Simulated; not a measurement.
Sr

The calculation's input:

```
crystal:
  lattice:
    - [4.10076520245, 0.0, 0.0]
    - [-2.05038260123, 3.55136684028, 0.0]
    - [0.0, 0.0, 6.72341130852]
  atoms:
    - { symbol: Sr, position: [0.333333333333, 0.666666666667, 0.25] }
    - { symbol: Sr, position: [0.666666666667, 0.333333333333, 0.75] }
kpoints:
  mp_grid: { grid: [14, 14, 8] }
scf:
  occupations: { method: fermi_dirac, width: 0.08 }
hamiltonian:
  xc: lda
  pseudopotentials: { kind: paw }
relax:
  f_tol: 0.002
  max_steps: 80
  cell: { p_target: 7 }
output:
  forces: true
  stress: true
  write_density: true
  write_potential: true
  elf: true
  volumetric_format: npy
```

Run with:

```sh
dft run input.yaml --threads 1 --pin off --max-ram 3072MiB --backend cpu --events-out ev --progress --plain --runs-dir out
```

Below, planes, directions and counts refer to the conventional cell (a = 3.66 Å, b = 3.66 Å, c = 6.05 Å, α = 90.00°, β = 90.00°, γ = 120.00°).

The fields are those of the run's last geometry, not of the input's.

Space group P6₃/mmc; computed pressure about 7 GPa in this cell.

Computed with an electronic-structure code, DFT, LDA, PAW with the program's default frozen-core files, scalar-relativistic; relaxation of cell and atoms.

In a PAW calculation such maps are meaningful between the atoms, not at the nuclei.

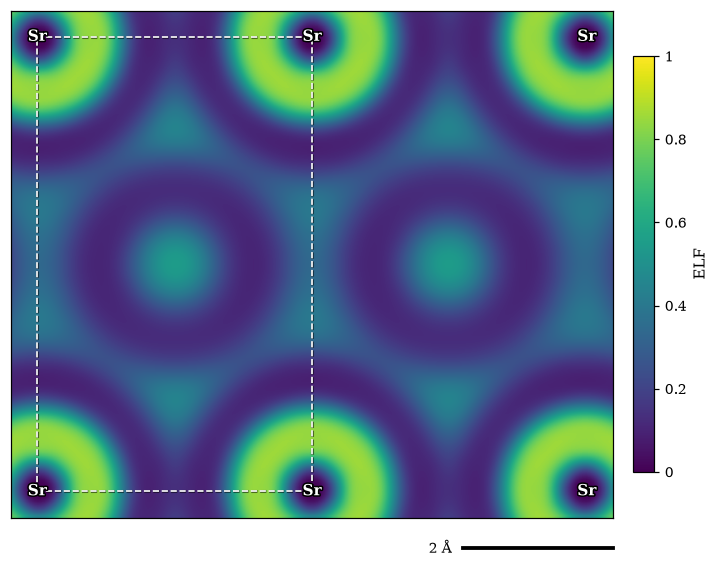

Figure 1. ELF on the (100) plane of the conventional cell.

Question: Interpret the plot.

Answer: The plane passes through Sr nuclei.
Sr–Sr (3.66 Å): the ELF is about 0.15 at the midpoint: no localised pair shows between them.
The features right at Sr lie inside the PAW spheres, where the map follows smoothed inner orbitals and isn't to be read closely.

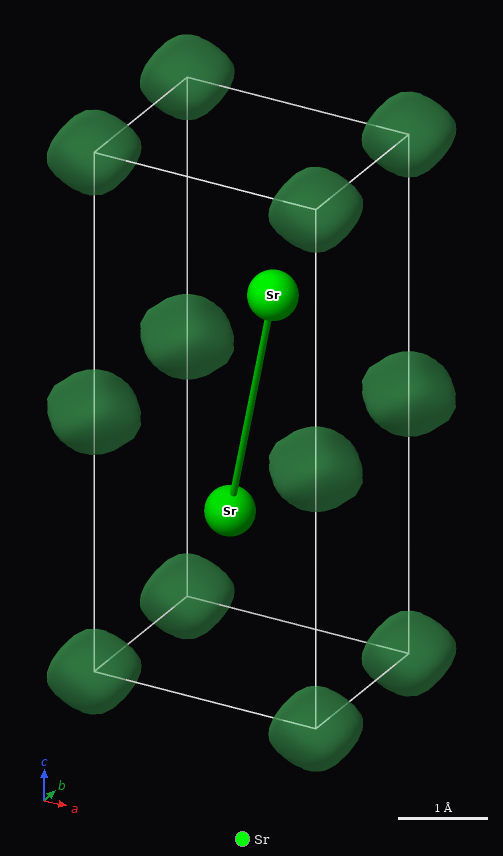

Figure 2. Isosurface of the electron localisation function at 0.65 (green), seen slightly off an axis. Only the valence region is drawn (cores and ρ < 0.01 e/Å³ removed). Sticks mark near contacts.

Question: What do the ELF domains correspond to?

Answer: The surface consists of two pockets between the atoms, centred on no nucleus (multi-centre or interstitial), counted in one cell of 2 atoms. Regions shared between cells count once. There are no localised bonds or lone pairs at this value.

Question: Does the calculation make it a metal, or give it a gap?

Answer: It is gapless in this calculation (a metal or semimetal).

The LDA relaxation behind this (2 atoms in its input) needed 33 s of wall time on one thread of Arm Neoverse V2, with a peak memory of 0.42 GiB. The host was shared, so the time is rough. The program was a development build.
